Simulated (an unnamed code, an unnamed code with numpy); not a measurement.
# Electron–phonon renormalisation of the gap of YN, part 3 of 4

Aim: by how much do lattice vibrations shift the gap of YN at 0 K and on heating?

unnamed code; DFT PBE, scalar-relativistic, plane waves, PAW; PAW set soft_1.

So far, gap on the ground-state mesh (eV): step 2 (the cell as tabulated) 0.177; step 3 (curvature at the band edges) 0.177. Also highest frequency (cm⁻¹): step 5 (phonons) 577.

## (7) Displaced supercell, sign 1

All modes are displaced at once by their r.m.s. amplitudes at 0 K with random signs.

The input, input.yaml:

```yaml
crystal:
  lattice:
    - [0.0, 7.3155, 7.3155]
    - [7.3155, 0.0, 7.3155]
    - [7.3155, 7.3155, 0.0]
  atoms:
    - { symbol: "Y", position: [0.0047847387, 0.0007855851, -0.0047865637] }
    - { symbol: "Y", position: [0.3291805139, 0.0055141222, 0.0001492753] }
    - { symbol: "Y", position: [0.6675382329, -0.0009627762, 0.0002207578] }
    - { symbol: "Y", position: [-0.0041458337, 0.3396633522, 0.0024282779] }
    - { symbol: "Y", position: [0.3316212041, 0.3373732688, -0.0042890443] }
    - { symbol: "Y", position: [0.6608319592, 0.3325607791, 0.0031714138] }
    - { symbol: "Y", position: [0.0037678008, 0.6646000579, -0.0058422941] }
    - { symbol: "Y", position: [0.3348816899, 0.6719044812, -0.0001052139] }
    - { symbol: "Y", position: [0.660394793, 0.6716244254, 0.0045602011] }
    - { symbol: "Y", position: [0.0016824001, 0.0030234182, 0.3305635264] }
    - { symbol: "Y", position: [0.3347162824, -0.0040037612, 0.3306854534] }
    - { symbol: "Y", position: [0.6698351198, -0.0012016111, 0.3352617662] }
    - { symbol: "Y", position: [0.0017069484, 0.3336943863, 0.3286899856] }
    - { symbol: "Y", position: [0.3331765228, 0.3255783277, 0.34049962] }
    - { symbol: "Y", position: [0.663972488, 0.3349900707, 0.3362340146] }
    - { symbol: "Y", position: [-0.0044516738, 0.6659388743, 0.3325775151] }
    - { symbol: "Y", position: [0.3294847238, 0.6600416721, 0.3420869492] }
    - { symbol: "Y", position: [0.6706445912, 0.6712307029, 0.330767353] }
    - { symbol: "Y", position: [0.0014389348, -0.0021884903, 0.6639778303] }
    - { symbol: "Y", position: [0.3370740329, 0.0035237031, 0.6550081368] }
    - { symbol: "Y", position: [0.6699755132, -0.0040783332, 0.6687239563] }
    - { symbol: "Y", position: [0.001021174, 0.3315990045, 0.6651395555] }
    - { symbol: "Y", position: [0.3393509428, 0.3275528504, 0.6674753619] }
    - { symbol: "Y", position: [0.6610889539, 0.3320708673, 0.673730533] }
    - { symbol: "Y", position: [-0.0015751085, 0.6673469097, 0.6669815582] }
    - { symbol: "Y", position: [0.3286261391, 0.664856645, 0.6694461137] }
    - { symbol: "Y", position: [0.6671029166, 0.6617801944, 0.6657737279] }
    - { symbol: "N", position: [0.1615064146, 0.1779507367, 0.1642245385] }
    - { symbol: "N", position: [0.504632984, 0.1636407823, 0.1708903755] }
    - { symbol: "N", position: [0.831296158, 0.1700124446, 0.1653359441] }
    - { symbol: "N", position: [0.1694539418, 0.4977815019, 0.1577400587] }
    - { symbol: "N", position: [0.5042356193, 0.4962437579, 0.1779343175] }
    - { symbol: "N", position: [0.8328566289, 0.5073026466, 0.1657251102] }
    - { symbol: "N", position: [0.1673768879, 0.8402087984, 0.1730039644] }
    - { symbol: "N", position: [0.5004891898, 0.8366204702, 0.1678949384] }
    - { symbol: "N", position: [0.8289262823, 0.8317224619, 0.1762911008] }
    - { symbol: "N", position: [0.1651546894, 0.1524898106, 0.506228038] }
    - { symbol: "N", position: [0.5008840634, 0.1566017578, 0.4987715036] }
    - { symbol: "N", position: [0.8281034235, 0.1631628161, 0.5023395703] }
    - { symbol: "N", position: [0.1765062286, 0.5029271093, 0.4883457979] }
    - { symbol: "N", position: [0.493145972, 0.4969312716, 0.5120217565] }
    - { symbol: "N", position: [0.8382470009, 0.5002667195, 0.4964366096] }
    - { symbol: "N", position: [0.1707321871, 0.8333129195, 0.5036779503] }
    - { symbol: "N", position: [0.4980291433, 0.8423320744, 0.5040568767] }
    - { symbol: "N", position: [0.8337858473, 0.833754596, 0.4996566707] }
    - { symbol: "N", position: [0.1750927154, 0.1674460042, 0.8291560561] }
    - { symbol: "N", position: [0.5081861843, 0.157465126, 0.8252728133] }
    - { symbol: "N", position: [0.8294888975, 0.1839190092, 0.833993041] }
    - { symbol: "N", position: [0.1638790231, 0.4972751433, 0.8371014776] }
    - { symbol: "N", position: [0.4976105718, 0.5017753678, 0.8264167851] }
    - { symbol: "N", position: [0.8503179328, 0.5046119239, 0.821721071] }
    - { symbol: "N", position: [0.1700623097, 0.8349482072, 0.8426234987] }
    - { symbol: "N", position: [0.5001845287, 0.8485896707, 0.8302558638] }
    - { symbol: "N", position: [0.8396377763, 0.8335936773, 0.8284078524] }
kpoints:
  mp_grid: { grid: [2, 2, 2] }
hamiltonian:
  xc: pbe
  pseudopotentials: { kind: paw, paw: { folder: soft_1 } }
scf:
  occupations: { method: gaussian, width: 0.01 }
  n_extra_bands: 13
output:
  forces: true
  stress: true
  eigenvalues: true
  eigenstates:
    kpoints: [[0.0, 0.0, 0.0], [0.0, 0.5, 0.5], [0.5, 0.0, 0.5], [0.5, 0.5, 0.0]]
```

The run is started by

```bash
> dft run input.yaml --threads 4 --pin off --max-ram 10240MiB --backend cpu --events-out ev --progress --plain --runs-dir out
```

Numbers of over 12 decimals in the logs are rounded to 6 here.

Log:

```text
[...]
Crystal: 54 atoms, lattice volume = 783.001 Å³
Basis set: ecut = 420 eV, 15353 PW (Γ), exchange–correlation on 144×144×144 points (8 copies of the dense FFT grid, shifted against one another)
Bands: 229, of which v1, the nominal top of the filled ones, is band 216 counted from 1 (215 counted from 0)
Symmetry: 1 space group operations
[...]
k-points: 8
[...]
SCF iter   1: F=—  HF=-114377.271740 eV  |F-HF|=—  |Δ(HF+E_count)|=         —  Δρ=5.02e-2  dr2=2.76e1  ethr=3.10e-3  ⟨swp⟩=4.8  Hψ=6717  notcnv=0  defer=3
[...]
SCF iter  10: F=-114373.011182 eV  HF=-114373.011182 eV  |F-HF|=1.24e-8  |Δ(HF+E_count)|=   2.55e-7  Δρ=2.07e-6  dr2=1.95e-8  ethr=2.31e-11  ⟨swp⟩=9.8  Hψ=6271  notcnv=0
SCF 1 converged in 10 iterations: F = -114373.011182 eV  dr2 = 1.95e-8
[...]
SCF converged after 10 iterations
Free energy (F): -114373.011182 eV
[...]
Internal energy: -114373.011182 eV  (E = F + TS)
E sigma→0 (E₀):  -114373.011182 eV
Fermi energy:    12.252785 eV
[...]
--- Forces (eV/Å), atoms counted from 1 ---
  atom   1  Y      0.56650864     0.00414935     0.04212863
  atom   2  Y     -0.57826481    -0.05280420     0.06379865
  atom   3  Y      0.23898739     0.07168820    -0.05049990
  atom   4  Y     -0.80773994    -0.43896947    -0.24538366
  atom   5  Y      0.38091699     0.43209226    -0.39699054
  atom   6  Y      0.00600554     0.70252892     0.25694772
  atom   7  Y      0.69558250     0.19723434     0.06558461
  atom   8  Y     -0.01340625    -0.33220738    -0.32715345
  atom   9  Y     -0.43621837     0.01457827     0.10122442
  atom  10  Y      0.05094602    -0.27338552    -0.62075872
  atom  11  Y      0.41429205     0.26135618     0.15908738
  atom  12  Y      0.00137899    -0.15163612     0.06079966
  atom  13  Y      0.36011604     0.11849658    -0.24759876
  atom  14  Y     -0.19883832    -0.49344545     0.57398329
  atom  15  Y     -0.37993667     0.26001767    -0.03911436
  atom  16  Y      0.14828502     0.51526555     0.57640143
  atom  17  Y     -0.01608977    -0.28648198     0.57553402
  atom  18  Y     -0.06214107    -0.11490682    -0.63317983
  atom  19  Y      0.14849099    -0.15695740     0.14173818
  atom  20  Y      0.57815863     0.98991687    -0.60679437
  atom  21  Y     -0.23741555    -0.45733602    -0.02300162
  atom  22  Y      0.39321475     0.20701841     0.04705083
  atom  23  Y      0.09141934    -0.44237434    -0.47665344
  atom  24  Y     -0.80913378    -0.21800031     0.44425556
  atom  25  Y     -0.29609918    -0.21092105    -0.12644947
  atom  26  Y     -0.18580972     0.12449742     0.63282768
  atom  27  Y      0.52906279    -0.01383163     0.61843419
  atom  28  N     -0.39016582     0.47520144    -0.09994951
  atom  29  N     -0.25818142    -0.72249230     0.16956172
  atom  30  N      0.17652264     0.22988889     0.19832828
  atom  31  N      0.38190603     0.40695756     0.13559972
  atom  32  N     -0.28160334    -0.88760331     0.20980242
  atom  33  N     -0.01733223     0.05347202    -0.32985502
  atom  34  N     -0.72154011    -0.35285092    -0.19604563
  atom  35  N     -0.20397469     0.14646196     0.30087666
  atom  36  N     -0.62010966    -0.33640889     0.43013528
  atom  37  N      0.44781758    -0.48950469     0.98714027
  atom  38  N      0.78356606    -0.22444361     0.74728198
  atom  39  N      0.15176155     0.31833271     0.76299273
  atom  40  N      0.08119673     0.12148245    -0.76483678
  atom  41  N     -0.18330488    -0.04312019     0.45815746
  atom  42  N      0.21264382    -0.06631085    -0.09976106
  atom  43  N      0.00798158    -0.24585964    -0.02143769
  atom  44  N     -1.06445525     0.06830743    -0.50296315
  atom  45  N     -0.37519630     0.18454457     0.06155481
  atom  46  N      0.41702607    -0.28292034    -0.42115631
  atom  47  N      1.18719268     0.24828729     0.33300762
  atom  48  N     -0.74773959     0.26404110    -0.65593049
  atom  49  N      0.00299646     0.09289120     0.55485192
  atom  50  N      0.56569842     0.66717031     0.18191486
  atom  51  N      0.46754620    -0.44405903    -1.02321560
  atom  52  N     -0.32522727    -0.40328300    -0.50843022
  atom  53  N     -0.65584475     0.70554035    -1.30976693
  atom  54  N      0.37855571     0.26071977    -0.16402144
  max |Σ_I F_I| component: 5.40e-5 eV/Å
--- Stress (GPa, compression-positive) ---
        3.930550      -0.052559      -0.002110
       -0.052559       3.457194      -0.039158
       -0.002110      -0.039158       4.200350
  P = ⅓ Tr σ = 3.8627 GPa (38.627 kbar)
--- Band table (eV; the first three rows and the last of 8) ---
  k-point 0: bands = [... 212 lower, 11.7284, 12.0730, 12.0978, 12.1221, 12.8386, 12.8615, 12.8814, 12.8870, ... 9 higher]
  k-point 1: bands = [... 212 lower, 11.3363, 11.3718, 11.4067, 11.4179, 13.5436, 13.5910, 13.6860, 13.7177, ... 9 higher]
  k-point 2: bands = [... 212 lower, 11.3284, 11.3592, 11.3989, 11.4455, 13.5893, 13.6278, 13.6535, 13.6761, ... 9 higher]
  k-point 7: bands = [... 212 lower, 11.3225, 11.3533, 11.4272, 11.4457, 13.5814, 13.6361, 13.6590, 13.6849, ... 9 higher]
```

Run time: 88 s. Hardware: 4 threads of Arm Neoverse V2, shared host; peak memory 4.5 GiB; 5.8 min of CPU time.

Numbers from this step:

```yaml
free_energy: -114373.0112 eV
pressure: 3.863 GPa
energy_per_atom: -2118.0187 eV
```

From the run's Fermi level; bands 1 to 216 are filled. Levels at the listed points:

```csv
k1,k2,k3,band 214 (eV),band 215 (eV),band 216 (eV),band 217 (eV),band 218 (eV),band 219 (eV)
0,0,0,-0.1798,-0.155,-0.1307,0.5859,0.6087,0.6287
0,0.5,0.5,-0.4964,-0.4875,-0.4794,0.1344,1.953,1.983
0.5,0,0.5,-0.4991,-0.4638,-0.4503,0.1793,1.954,2.012
0.5,0.5,0,-0.4995,-0.4897,-0.4611,0.1307,1.939,1.997
```

Force (size) by element, in eV/Å:

```csv
element,atoms,mean,spread (r.m.s.),least,largest
Y,27,0.61,0.24,0.16,1.30
N,27,0.76,0.34,0.24,1.63
```

The atoms with the largest values:

```csv
atom,"x, y, z (Å)",force (eV/Å)
N53,"12.28, 9.73, 9.87","-0.66, 0.71, -1.31"
Y20,"4.82, 7.26, 2.49","0.58, 0.99, -0.61"
N47,"7.19, 9.75, 4.87","1.19, 0.25, 0.33"
N51,"9.70, 12.23, 9.91","0.47, -0.44, -1.02"
N37,"4.82, 4.91, 2.32","0.45, -0.49, 0.99"
N44,"9.85, 7.33, 9.81","-1.06, 0.07, -0.50"
N38,"4.79, 7.31, 4.81","0.78, -0.22, 0.75"
N48,"7.45, 12.17, 7.41","-0.75, 0.26, -0.66"
```

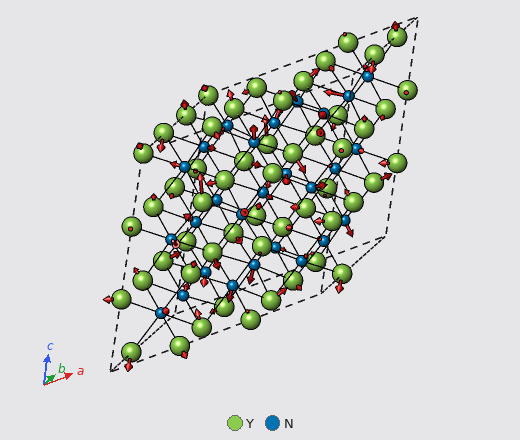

Force as arrows, the longest 1.63 eV/Å. Some periodic images of atoms are drawn too.

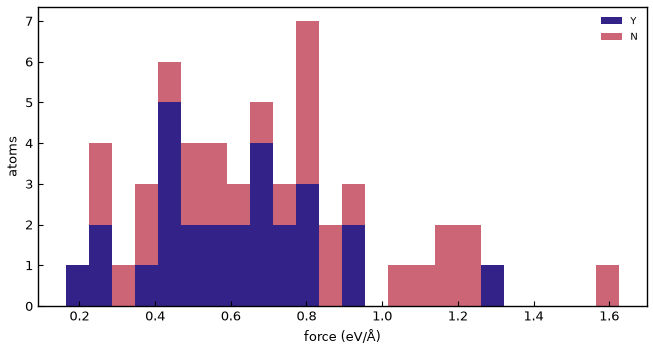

Force as a stacked histogram.

## (8) Displaced supercell, sign -1

The mirror configuration, which cancels the odd orders.

The input, input.yaml:

```yaml
crystal:
  lattice:
    - [0.0, 7.3155, 7.3155]
    - [7.3155, 0.0, 7.3155]
    - [7.3155, 7.3155, 0.0]
  atoms:
    - { symbol: "Y", position: [-0.0047847387, -0.0007855851, 0.0047865637] }
    - { symbol: "Y", position: [0.3374861528, -0.0055141222, -0.0001492753] }
    - { symbol: "Y", position: [0.6657951004, 0.0009627762, -0.0002207578] }
    - { symbol: "Y", position: [0.0041458337, 0.3270033145, -0.0024282779] }
    - { symbol: "Y", position: [0.3350454626, 0.3292933978, 0.0042890443] }
    - { symbol: "Y", position: [0.6725013742, 0.3341058875, -0.0031714138] }
    - { symbol: "Y", position: [-0.0037678008, 0.6687332754, 0.0058422941] }
    - { symbol: "Y", position: [0.3317849768, 0.6614288521, 0.0001052139] }
    - { symbol: "Y", position: [0.6729385403, 0.6617089079, -0.0045602011] }
    - { symbol: "Y", position: [-0.0016824001, -0.0030234182, 0.3361031403] }
    - { symbol: "Y", position: [0.3319503842, 0.0040037612, 0.3359812132] }
    - { symbol: "Y", position: [0.6634982135, 0.0012016111, 0.3314049004] }
    - { symbol: "Y", position: [-0.0017069484, 0.3329722804, 0.3379766811] }
    - { symbol: "Y", position: [0.3334901439, 0.341088339, 0.3261670466] }
    - { symbol: "Y", position: [0.6693608454, 0.331676596, 0.3304326521] }
    - { symbol: "Y", position: [0.0044516738, 0.667394459, 0.3340891515] }
    - { symbol: "Y", position: [0.3371819429, 0.6732916612, 0.3245797174] }
    - { symbol: "Y", position: [0.6626887421, 0.6621026305, 0.3358993137] }
    - { symbol: "Y", position: [-0.0014389348, 0.0021884903, 0.669355503] }
    - { symbol: "Y", position: [0.3295926337, -0.0035237031, 0.6783251966] }
    - { symbol: "Y", position: [0.6633578202, 0.0040783332, 0.6646093771] }
    - { symbol: "Y", position: [-0.001021174, 0.3350676622, 0.6681937778] }
    - { symbol: "Y", position: [0.3273157238, 0.3391138163, 0.6658579715] }
    - { symbol: "Y", position: [0.6722443795, 0.3345957994, 0.6596028004] }
    - { symbol: "Y", position: [0.0015751085, 0.6659864237, 0.6663517751] }
    - { symbol: "Y", position: [0.3380405275, 0.6684766884, 0.6638872196] }
    - { symbol: "Y", position: [0.6662304167, 0.671553139, 0.6675596054] }
    - { symbol: "N", position: [0.1718269187, 0.1553825966, 0.1691087948] }
    - { symbol: "N", position: [0.495367016, 0.169692551, 0.1624429578] }
    - { symbol: "N", position: [0.8353705087, 0.1633208887, 0.1679973892] }
    - { symbol: "N", position: [0.1638793915, 0.5022184981, 0.1755932746] }
    - { symbol: "N", position: [0.4957643807, 0.5037562421, 0.1553990158] }
    - { symbol: "N", position: [0.8338100377, 0.4926973534, 0.1676082231] }
    - { symbol: "N", position: [0.1659564454, 0.8264578683, 0.1603293689] }
    - { symbol: "N", position: [0.4995108102, 0.8300461965, 0.165438395] }
    - { symbol: "N", position: [0.8377403844, 0.8349442047, 0.1570422326] }
    - { symbol: "N", position: [0.168178644, 0.1808435227, 0.493771962] }
    - { symbol: "N", position: [0.4991159366, 0.1767315756, 0.5012284964] }
    - { symbol: "N", position: [0.8385632432, 0.1701705172, 0.4976604297] }
    - { symbol: "N", position: [0.1568271047, 0.4970728907, 0.5116542021] }
    - { symbol: "N", position: [0.506854028, 0.5030687284, 0.4879782435] }
    - { symbol: "N", position: [0.8284196658, 0.4997332805, 0.5035633904] }
    - { symbol: "N", position: [0.1626011462, 0.8333537472, 0.4963220497] }
    - { symbol: "N", position: [0.5019708567, 0.8243345922, 0.4959431233] }
    - { symbol: "N", position: [0.8328808194, 0.8329120707, 0.5003433293] }
    - { symbol: "N", position: [0.1582406179, 0.1658873291, 0.8375106106] }
    - { symbol: "N", position: [0.4918138157, 0.1758682073, 0.8413938534] }
    - { symbol: "N", position: [0.8371777692, 0.1494143241, 0.8326736256] }
    - { symbol: "N", position: [0.1694543102, 0.5027248567, 0.8295651891] }
    - { symbol: "N", position: [0.5023894282, 0.4982246322, 0.8402498816] }
    - { symbol: "N", position: [0.8163487339, 0.4953880761, 0.8449455956] }
    - { symbol: "N", position: [0.1632710236, 0.8317184594, 0.824043168] }
    - { symbol: "N", position: [0.4998154713, 0.818076996, 0.8364108029] }
    - { symbol: "N", position: [0.8270288903, 0.8330729894, 0.8382588143] }
kpoints:
  mp_grid: { grid: [2, 2, 2] }
hamiltonian:
  xc: pbe
  pseudopotentials: { kind: paw, paw: { folder: soft_1 } }
scf:
  occupations: { method: gaussian, width: 0.01 }
  n_extra_bands: 13
output:
  forces: true
  stress: true
  eigenvalues: true
  eigenstates:
    kpoints: [[0.0, 0.0, 0.0], [0.0, 0.5, 0.5], [0.5, 0.0, 0.5], [0.5, 0.5, 0.0]]
```

Log:

```text
[...]
Crystal: 54 atoms, lattice volume = 783.001 Å³
Basis set: ecut = 420 eV, 15353 PW (Γ), exchange–correlation on 144×144×144 points (8 copies of the dense FFT grid, shifted against one another)
Bands: 229, of which v1, the nominal top of the filled ones, is band 216 counted from 1 (215 counted from 0)
Symmetry: 1 space group operations
[...]
k-points: 8
[...]
k-point 0: bands = [... 212 lower, 11.7264, 12.0763, 12.0994, 12.1249, 12.8263, 12.8579, 12.8840, 12.8973, ... 9 higher]
  k-point 1: bands = [... 212 lower, 11.3457, 11.3623, 11.4015, 11.4281, 13.5741, 13.5896, 13.6454, 13.6878, ... 9 higher]
  k-point 2: bands = [... 212 lower, 11.3234, 11.3419, 11.4076, 11.4323, 13.5928, 13.6068, 13.6743, 13.6982, ... 9 higher]
  k-point 7: bands = [... 212 lower, 11.3305, 11.3564, 11.4225, 11.4467, 13.5093, 13.6513, 13.6899, 13.7092, ... 9 higher]
[key lines of the parts left out:]
SCF converged after 10 iterations
Free energy (F): -114372.988850 eV
Fermi energy:    12.252962 eV
P = ⅓ Tr σ = 3.8623 GPa (38.623 kbar)
```

Run time: 88 s. Hardware: 4 threads; peak memory 4.5 GiB; 5.9 min of CPU time.

This step gave:

* free energy: -114372.9888 eV
* pressure: 3.862 GPa
* energy per atom: -2118.0183 eV

The run ends at a pressure of 3.86 GPa, with forces up to 1.6 eV/Å.

## (9) The gap's renormalisation

Each thermal configuration displaces all atoms of the supercell along all modes at once, with r.m.s. amplitudes and random signs, and is paired with its mirror image. A pair's edges are averaged and taken against the cell at rest. The pairs give the spread. Only the first pair of displaced runs is shown.

This step: DFT PBE, scalar-relativistic, plane waves, PAW; PAW set soft_1 (unnamed code with numpy post-processing).

This step gave:

* gap at rest: 0.1604 eV
* modes left out: 0
* atoms: 54
* zero point renormalisation: 125.2 meV
* Fröhlich term left out: -64.7 meV at 0 K: isotropic Froehlich term of the waves longer than the supercell, not in the shifts above

Fixed cell; edges from the mean electrostatic potential; means over the degenerate sets; no Froehlich term for waves longer than the supercell. Renormalisation, by row:

```csv
T (K),pairs of lines,gap shift (meV),standard error (meV),valence edge (meV),conduction edge (meV),potential energy (meV/atom),harmonic value (meV/atom),pressure change (GPa)
0,4,125.2,10.6,-32,93.2,26.09,26.67,0.67
300,4,236.7,18.4,-66.6,170.1,44.77,45.06,1.28
600,4,375.7,26.7,-102.3,273.3,81.53,79.78,2.39
```

Electron-phonon part at fixed cell. Gap against temperature:

```csv
temperature (K),gap (eV)
0,0.286
300,0.397
600,0.536
```

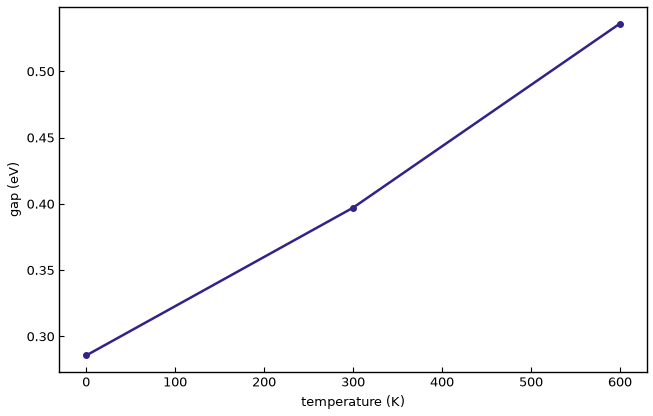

Gap, plotted against temperature.

(Continued in part 4 of 4.)

[Launcher and loader lines and one remark on files are left out of these logs.]

[Logs are printed without paths, hosts, clocks, repeated set-up lines and the standing remarks that a program may print on its own settings, such as how far it seeks lower states.]

[Hosts, paths, dates, database ids (printed as entryN), source tags and the programs' standing remarks are cut or masked in the printed files.]
